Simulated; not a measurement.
# BH3Br (doublet): the correlation ladder at distance B1–H4 along a hydrogen transfer = 1.658 Å, cc-pVDZ, part 2 of 2

Gaussian basis; cc-pVDZ, core rule «outside noble gas», up to 15 orbitals frozen. Earlier steps stand in the parts before.

### 8 CCSDT(Q) on UHF

The input, in.yaml:

```yaml
crystal:
  periodic: [false, false, false]
  atoms:
    - {symbol: B, position_ang: [-3.019973, 0.000000, 0.000000]}
    - {symbol: H, position_ang: [-3.616706, 1.033571, 0.000000]}
    - {symbol: H, position_ang: [-3.616706, -1.033571, 0.000000]}
    - {symbol: H, position_ang: [-1.361973, 0.000000, 0.000000]}
    - {symbol: Br, position_ang: [0.517027, 0.000000, 0.000000]}
basis:
  gaussian: {orbitals: cc-pVDZ}
magnetization: {spin_polarized: true, initial_magnetization: 1}
correlation: {method: ccsdt_q, electrons: outside_noble_gas}
```

The run is started by

```console
> dft run in.yaml --threads 1 --pin off --events-out ev --progress --plain --max-ram 2393MiB
```

The program printed, shortened:

```text
Functional definition: HF
  name "HF"
  cite "Fock, Z. Phys. 61, 126 (1930) doi:10.1007/BF01340294"
  parent pbe
[...]
1041 factors; integrals over basis functions are off by at most 2.7e-7 eV
[...]
mean field -70714.51168538 eV, -2598.7103724202 hartree, gradient 2.9e-6 eV, S^2 0.814217; 14 other end points of the search recorded, 0 dependent functions left out
determinant -70714.51168538 eV, -2598.7103724202 hartree, with singles and doubles -70720.88218746 eV, -2598.9444840535 hartree
determinant -70713.24895970 eV, -2598.6639681072 hartree, with singles and doubles -70719.64508786 eV, -2598.8990214819 hartree
determinant -70713.23870933 eV, -2598.6635914130 hartree, with singles and doubles -70719.63548282 eV, -2598.8986685029 hartree
determinant -70711.31758726 eV, -2598.5929914792 hartree, with singles and doubles -70718.08170131 eV, -2598.8415680856 hartree
determinant -70711.21681893 eV, -2598.5892883115 hartree, with singles and doubles -70718.12549028 eV, -2598.8431773009 hartree
15 core orbitals not correlated: weight in the atoms' cores, before any rotation towards them, 1.000 or more for the frozen orbitals, at most 0.000 for the correlated occupied ones
reference -70714.51168538 eV, -2598.7103724202 hartree; 7, 6 occupied and 34, 35 virtual orbitals, 1041 factors
second order -5.31033103 eV of doubles, -0.00000000 eV of singles
cycle   1  -6.05960561 eV  change   -7.5e-1 eV  update   7.0e-2
[...]
cycle  18  -6.50808151 eV  change   -5.4e-7 eV  update   8.4e-7
perturbative correction -0.00885818 eV, -0.0003255320 hartree
Total energy: -70721.02862507 eV, -2598.9498655365 hartree
```

It took 30 s on 1 thread of Intel Xeon 6975P-C, shared host; peak memory 0.57 GiB.

From the report: ⟨S²⟩ of the determinant 0.814 (pure doublet: 0.75); correlation -6.5169 eV; T1 0.017; largest double amplitude 0.09.

### 9 CASSCF and MRCISD+Q, 3 electrons in 3 orbitals

in.yaml: that of step 8 with these lines changed.

```diff
@@ -10,3 +10,3 @@
   gaussian: {orbitals: cc-pVDZ}
-magnetization: {spin_polarized: true, initial_magnetization: 1}
-correlation: {method: ccsdt_q, electrons: outside_noble_gas}
+magnetization: {spin_polarized: false, initial_magnetization: 1}
+correlation: {method: fic_mrcisd_q, electrons: outside_noble_gas, active_space: {window: {electrons: 3, orbitals: 3}}}
```

The command is unchanged.

The program printed, shortened:

```text
Functional definition: HF
  name "HF"
  cite "Fock, Z. Phys. 61, 126 (1930) doi:10.1007/BF01340294"
  parent pbe
[...]
580 factors; integrals over basis functions are off by at most 1.5e-3 eV
[...]
mean field -70714.20919846 eV, -2598.6992562309 hartree, gradient 4.0e-6 eV, S^2 0.750000; 12 other end points of the search recorded, 0 dependent functions left out
reference -70714.20919846 eV, -2598.6992562309 hartree; 22, 21 occupied and 34, 35 virtual orbitals, 580 factors
state -70714.96541941 eV, -2598.7270468381 hartree
contracted CI cycle   1: correlation 0.00000000 eV, 0.0000000000 hartree, residual 1.89e1 eV
contracted CI cycle   2: correlation -5.39981327 eV, -0.1984394775 hartree, residual 2.50e0 eV
contracted CI cycle   3: correlation -5.50777934 eV, -0.2024071575 hartree, residual 5.25e-1 eV
contracted CI cycle   4: correlation -5.51242257 eV, -0.2025777931 hartree, residual 1.27e-1 eV
contracted CI cycle   5: correlation -5.51273637 eV, -0.2025893250 hartree, residual 3.98e-2 eV
contracted CI cycle   6: correlation -5.51276961 eV, -0.2025905464 hartree, residual 1.35e-2 eV
contracted CI cycle   7: correlation -5.51277335 eV, -0.2025906841 hartree, residual 4.20e-3 eV
contracted CI cycle   8: correlation -5.51277368 eV, -0.2025906962 hartree, residual 1.19e-3 eV
state -70714.96541941 eV, -2598.7270468381 hartree; corrected -70720.99721023 eV, -2598.9487110623 hartree
Total energy: -70720.99721023 eV, -2598.9487110623 hartree
```

It took 3.2 s on 1 thread of Intel Xeon 6975P-C, shared host.

From the report: 9 determinants; active occupations 1.95, 1.00, 0.05.

### 10 CASSCF and NEVPT2, 3 electrons in 3 orbitals

in.yaml: that of step 9 with these lines changed.

```diff
@@ -11,2 +11,2 @@
 magnetization: {spin_polarized: false, initial_magnetization: 1}
-correlation: {method: fic_mrcisd_q, electrons: outside_noble_gas, active_space: {window: {electrons: 3, orbitals: 3}}}
+correlation: {method: sc_nevpt2, electrons: outside_noble_gas, active_space: {window: {electrons: 3, orbitals: 3}}}
```

Launched as before.

The program printed, shortened:

```text
Functional definition: HF
  name "HF"
  cite "Fock, Z. Phys. 61, 126 (1930) doi:10.1007/BF01340294"
  parent pbe
[...]
580 factors; integrals over basis functions are off by at most 1.5e-3 eV
[...]
mean field -70714.20919846 eV, -2598.6992562309 hartree, gradient 4.0e-6 eV, S^2 0.750000; 12 other end points of the search recorded, 0 dependent functions left out
reference -70714.20919846 eV, -2598.6992562309 hartree; 22, 21 occupied and 34, 35 virtual orbitals, 580 factors
state -70714.96541941 eV, -2598.7270468381 hartree
state -70714.96541941 eV, -2598.7270468381 hartree; corrected -70719.98683429 eV, -2598.9115804316 hartree
Total energy: -70719.98683429 eV, -2598.9115804316 hartree
```

Run time: 3.1 s. Hardware: 1 thread of Intel Xeon 6975P-C, shared host.

From the report: 9 determinants; active occupations 1.95, 1.00, 0.05.

### 11 CASSCF and NEVPT2, 13 electrons in 11 orbitals

in.yaml: that of step 10 with these lines changed.

```diff
@@ -11,2 +11,2 @@
 magnetization: {spin_polarized: false, initial_magnetization: 1}
-correlation: {method: sc_nevpt2, electrons: outside_noble_gas, active_space: {window: {electrons: 3, orbitals: 3}}}
+correlation: {method: sc_nevpt2, electrons: outside_noble_gas, active_space: {window: {electrons: 13, orbitals: 11}, shells: [{species: B, l: s, shell: 2}, {species: B, l: p, shell: 2}, {species: Br, l: s, shell: 4}, {species: Br, l: p, shell: 4}, {species: H, l: s, shell: 1}]}}
```

The command is unchanged.

The program printed, shortened:

```text
Functional definition: HF
  name "HF"
  cite "Fock, Z. Phys. 61, 126 (1930) doi:10.1007/BF01340294"
  parent pbe
[...]
1041 factors; integrals over basis functions are off by at most 2.7e-7 eV
[...]
mean field -70714.20921547 eV, -2598.6992568558 hartree, gradient 4.6e-6 eV, S^2 0.750000; 12 other end points of the search recorded, 0 dependent functions left out
reference -70714.20921547 eV, -2598.6992568558 hartree; 22, 21 occupied and 34, 35 virtual orbitals, 1041 factors
state -70716.00396606 eV, -2598.7652127235 hartree
state -70716.00396606 eV, -2598.7652127235 hartree; corrected -70719.80742730 eV, -2598.9049873463 hartree
Total energy: -70719.80742730 eV, -2598.9049873463 hartree
Checks for a lower state left out: starts, orbital_swaps
```

It took 12 s on 1 thread of Intel Xeon 6975P-C, shared host.

From the report: 38,280 determinants; active occupations 2.00, 2.00, 2.00, 1.98, 1.98, 1.95, 1.00, 0.05, 0.02, 0.02, 0.01.

### 12 Natural occupations

Natural occupations of the CASSCF valence state about the gap (report; correlated orbitals 3 to 11): 1.999, 1.978, 1.977, 1.949, 1.001, 0.054, 0.018, 0.017, 0.009. The count of effectively unpaired electrons, Σ n²(2 − n)², is 1.03; a single determinant of this spin has 1.

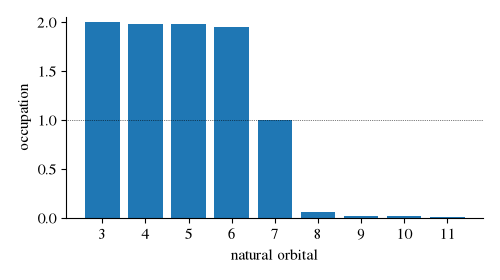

Natural occupations of the CASSCF valence state.

### 13 Misses and costs

The yardstick is UCCSDT(Q), where the cluster series has nearly closed. Rows without a time come out of other runs: HF, MP2 and CCSD of CCSD(T), CCSDT of CCSDT(Q), CASSCF and MRCISD of the multireference runs.

Differences are taken before rounding.

```csv
method,energy from the lowest RHF (meV),from UCCSDT(Q) (meV),time
RHF,0.0,+6819.4,
UHF,-302.5,+6517.0,
RMP2,-5680.8,+1138.7,
UMP2,-5612.8,+1206.6,
CISD,-6110.3,+709.1,4 s
RCCSD,-6664.3,+155.2,
UCCSD,-6673.3,+146.2,
RCCSD(T),-6786.8,+32.7,5.5 s
UCCSD(T),-6786.1,+33.3,5.5 s
BCCD(T),-6785.7,+33.7,5.5 s
RCCSDT,-6809.1,+10.3,
UCCSDT,-6810.6,+8.9,
RCCSDT(Q),-6818.5,+0.9,34 s
UCCSDT(Q),-6819.4,0,30 s
CASSCF pair,-756.2,+6063.2,
NEVPT2 pair,-5777.6,+1041.8,3.1 s
MRCISD pair,-6269.0,+550.4,
MRCISD+Q pair,-6788.0,+31.4,3.2 s
CASSCF valence,-1794.8,+5024.7,
NEVPT2 valence,-5598.2,+1221.2,12 s
```

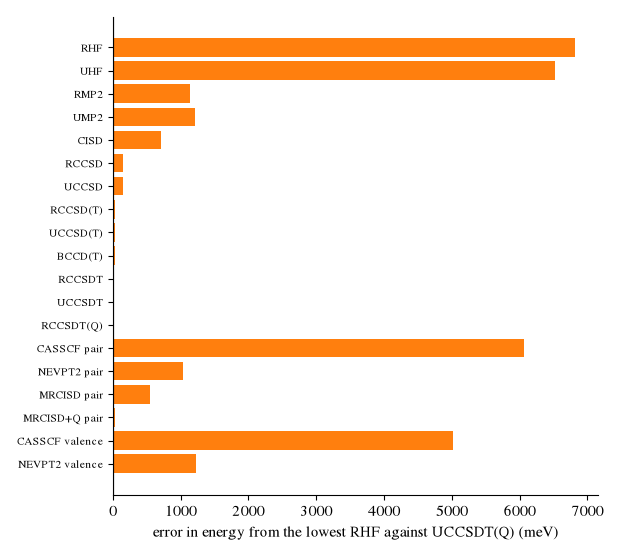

Error of each method against UCCSDT(Q).

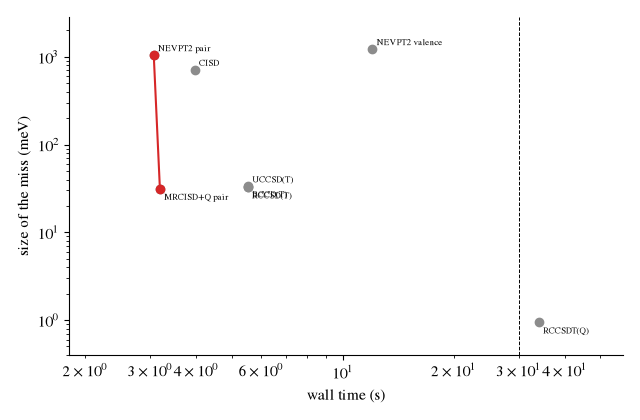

Accuracy for the time spent; red marks the levels that beat every quicker one drawn (of those quicker than the yardstick), and the dashed line is the time of UCCSDT(Q). Times are from a shared host.

### 14 What came out

This closing draws on all 2 parts.

```
                         quantity                                                                  value
   UCCSDT(Q) below the RHF energy                                                             -6.8194 eV
              RMP2 from UCCSDT(Q)                                                            +1138.7 meV
              UMP2 from UCCSDT(Q)                                                            +1206.6 meV
             RCCSD from UCCSDT(Q)                                                             +155.2 meV
          RCCSD(T) from UCCSDT(Q)                                                              +32.7 meV
          UCCSD(T) from UCCSDT(Q)                                                              +33.3 meV
         RCCSDT(Q) from UCCSDT(Q)                                                               +0.9 meV
       NEVPT2 pair from UCCSDT(Q)                                                            +1041.8 meV
     MRCISD+Q pair from UCCSDT(Q)                                                              +31.4 meV
    NEVPT2 valence from UCCSDT(Q)                                                            +1221.2 meV
levels within 1 kcal/mol (43 meV)  RCCSD(T), UCCSD(T), BCCD(T), RCCSDT, UCCSDT, RCCSDT(Q), MRCISD+Q pair
                    T1 diagnostic                                                                  0.022
   effectively unpaired electrons                                                                   1.03
```

In words: RCCSD(T) misses by +32.7 meV, 0.5 % of the correlation energy. One determinant dominates. Of the multireference levels listed MRCISD+Q pair comes nearest in total energy (+31.4 meV), which doesn't show that its space is the better one. These misses are within one basis, not against nature; the frozen cores of restricted and unrestricted runs differ, which can shift their rows.

MRCISD+Q pair reaches 31.4 meV from the reference in 3.2 s, where UCCSDT(Q) took 30 s; the quickest level in the cost chart, NEVPT2 pair, takes 3.1 s and misses by 1041.8 meV.
